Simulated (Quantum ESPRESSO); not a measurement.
## VClO: 7 runs along one coordinate

System: VClO (Pmmn, 6 atoms in the cell).
Method: Kohn-Sham DFT of a periodic cell, LDA, GBRV 1.5 LDA, spin-polarised (Quantum ESPRESSO 7.5).

The 7 runs differ only in the geometry, by an even scaling of the cell at fixed fractional positions. The structure derives from an entry of the Crystallography Open Database.

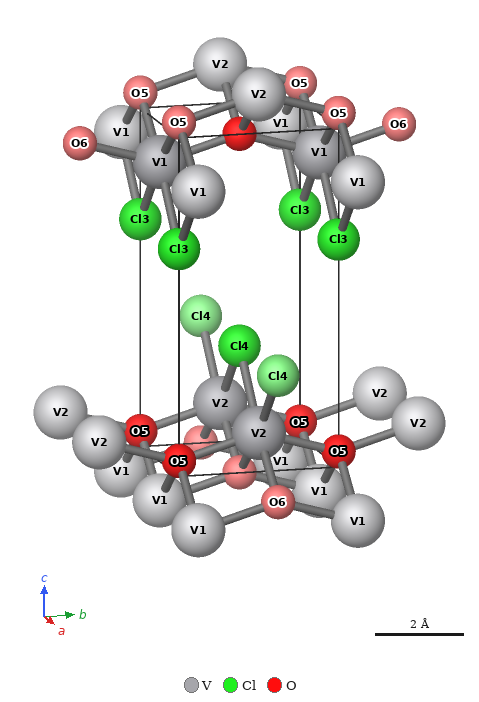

Figure 1. The structure of run 4 (ball-and-stick view of the cell of the calculation, seen slightly off an axis; neighbours outside the cell are drawn fainter; atoms are numbered from 1 in the order of the input).

### Input of run 4
```
&CONTROL
  calculation = 'scf'
  prefix = 'pwscf'
  outdir = './tmp'
  pseudo_dir = './pseudo'
  tstress = .true.
  disk_io = 'nowf'
/
&SYSTEM
  ibrav = 0
  nat = 6
  ntyp = 3
  ecutwfc = 45
  ecutrho = 360
  nbnd = 39
  occupations = 'smearing'
  smearing = 'fd'
  degauss = 0.00367493
  nspin = 2
  starting_magnetization(1) = 0.1538
  starting_magnetization(2) = 0
  starting_magnetization(3) = 0
/
&ELECTRONS
  conv_thr = 1.2d-09
  electron_maxstep = 120
  mixing_beta = 0.3
/
ATOMIC_SPECIES
V     50.9415 v_lda_v1.4.uspp.F.UPF
Cl    35.4500 cl_lda_v1.4.uspp.F.UPF
O     15.9990 o_lda_v1.2.uspp.F.UPF
CELL_PARAMETERS angstrom
   3.3000000000    0.0000000000    0.0000000000
   0.0000000000    3.7800000000    0.0000000000
   0.0000000000    0.0000000000    7.9100000000
ATOMIC_POSITIONS crystal
V      0.5000000000    0.0000000000    0.8852000000
V      0.0000000000    0.5000000000    0.1148000000
Cl     0.0000000000    0.0000000000    0.6721000000
Cl     0.5000000000    0.5000000000    0.3279000000
O      0.0000000000    0.0000000000    0.0458000000
O      0.5000000000    0.5000000000    0.9542000000
K_POINTS automatic
4 4 2 0 0 0
```

Command:
```bash
OMP_NUM_THREADS=1 mpirun -n 2 pw.x -nk 2 -in pw.in > pw.out
```

Run 3 differs from it as follows:
```diff
-   3.3000000000    0.0000000000    0.0000000000
-   0.0000000000    3.7800000000    0.0000000000
-   0.0000000000    0.0000000000    7.9100000000
+   3.2778516817    0.0000000000    0.0000000000
+   0.0000000000    3.7546301081    0.0000000000
+   0.0000000000    0.0000000000    7.8569111521
```

### Results, with one run withheld

```tsv
run	volume per atom (Å³)	free energy per atom, from the lowest run given (meV)	pressure (GPa)
1	15.458	0.00	0.59
2	15.787	1.40	−2.10
3	16.116	?	?
4	16.445	19.26	−6.63
5	16.774	34.69	−8.54
6	17.103	53.82	−10.24
7	17.432	76.23	−11.75
```

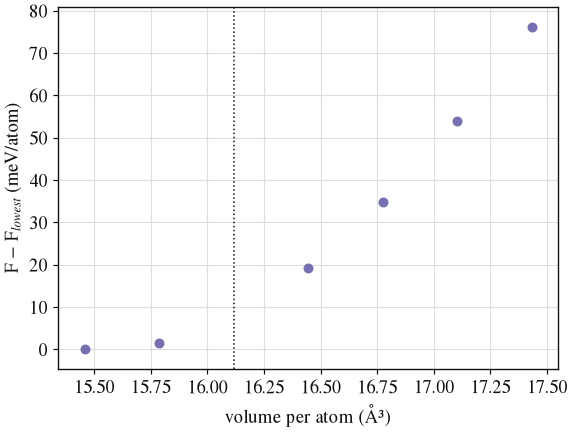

Figure 2. Free energy per atom of the runs given; the dotted line marks run 3.

Estimate the energy of run 3 from the others.

A cubic polynomial in V^(−2/3) (the Birch–Murnaghan form), fitted to the 6 runs given, misses them by at most 0.01 meV per atom. With x = V^(−2/3) − 0.15445 Å⁻², it reads F = 20.499 − 6708.9 x + 5.3975e+05 x² + 7.4435e+05 x³ (meV per atom). At run 3 it gives 8.00 meV per atom, and the run itself gives 8.01. The slope of the fit gives a pressure −dF/dV of −4.40 GPa there, and the run prints −4.49 GPa. The two needn't agree exactly: the fit is approximate, and the printed stress is taken on a finite basis. The fit has its minimum at 15.539 Å³ per atom, where V d²F/dV² gives 131 GPa. Cell shape and fractional positions are held, so this is the stiffness under even scaling; the relaxed bulk modulus wasn't computed and can be far lower in a crystal of layers, chains or molecules like this one.

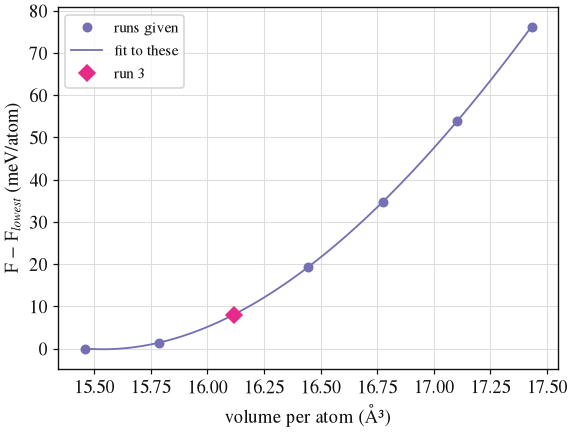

Figure 3. The fit and the withheld run.

### Some lines of the output (run 3)
```
[...]
     total energy              =    -421.79440836 Ry
     total energy              =    -421.79627724 Ry
     total energy              =    -421.79707564 Ry
     total energy              =    -421.79712936 Ry
     total energy              =    -421.79718001 Ry
     total energy              =    -421.79718455 Ry
     total energy              =    -421.79718462 Ry
     total energy              =    -421.79718477 Ry
     total energy              =    -421.79718480 Ry
     the Fermi energy is     7.6824 ev
!    total energy              =    -421.79718480 Ry
     The total energy is F=E-TS. E is the sum of the following terms:
     Computing stress (Cartesian axis) and pressure
          total   stress  (Ry/bohr**3)                   (kbar)     P=      -44.90
```

Notes on the run: negative rho. Points of doubt noted for this run: coarse mesh.

Run times: 7 timed runs behind this (LDA single point; inputs of 6 atoms) took 53 to 59 s of wall time each (median 57 s), on 2 MPI ranks of Arm Neoverse V2. The hosts were shared, so the times are rough.
